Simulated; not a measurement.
# BeSe: Seebeck coefficient, conductivity and power factor with electrons

BeSe in the cubic space group F4̄3m, with a = 5.085 Å, at 300 K. The bands were computed in Quantum ESPRESSO with LDA on 22 × 22 × 22 k-points. The Boltzmann equation is solved for rigid bands with a constant relaxation time τ.

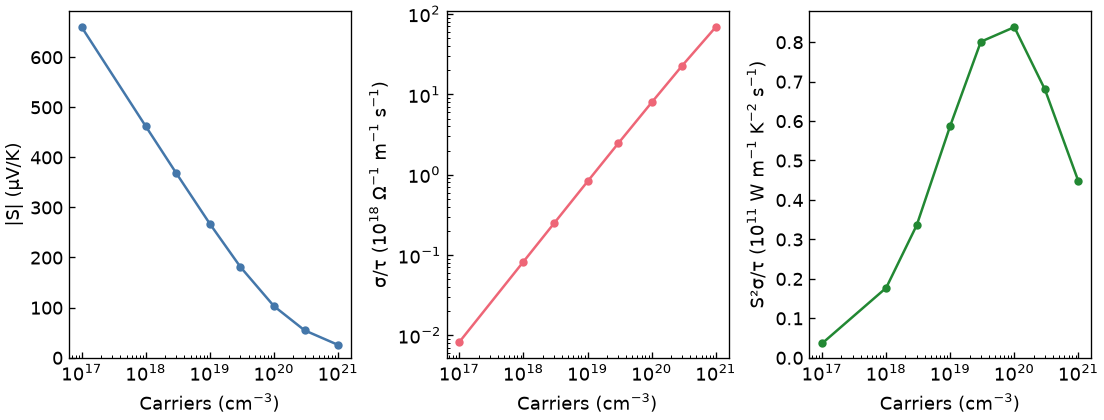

More electrons conduct better but lower |S|; S²σ weighs the two. Of the dopings shown, 10²⁰ cm⁻³ gives the largest S²σ/τ, 8.38 × 10¹⁰ W m⁻¹ K⁻² s⁻¹, with |S| = 103 µV/K. To turn this into a power factor one needs τ, which these bands don't give: with τ = 10 fs it would be 8.4 µW cm⁻¹ K⁻². Dopants may not dissolve in such amounts. The runs have no spin–orbit coupling.

Wall times in the study that this comes from, which may hold more runs than are used here (Quantum ESPRESSO's pw.x, LDA, BeSe, 2 atoms, cutoff 45 Ry), all on 4 MPI ranks of Arm Neoverse V1, shared host:

| run | k-mesh | dense mesh | runs | wall time |
| --- | --- | --- | --- | --- |
| SCF | 6×6×6 | – | 1 | 1.9 s |
| cell relaxation | 8×8×8 | – | 1 | 10 s |
| SCF | 8×8×8 | – | 1 | 2.9 s |
| states at fixed density | 22×22×22 | 22×22×22 | 1 | 32 s |
| bands at fixed density | – | – | 2 | 5.4 to 9.6 s each |

Each time is that of one step. Some steps read the files of earlier runs, which need not all be listed here.

[This study's Quantum ESPRESSO runs used version 7.5.]
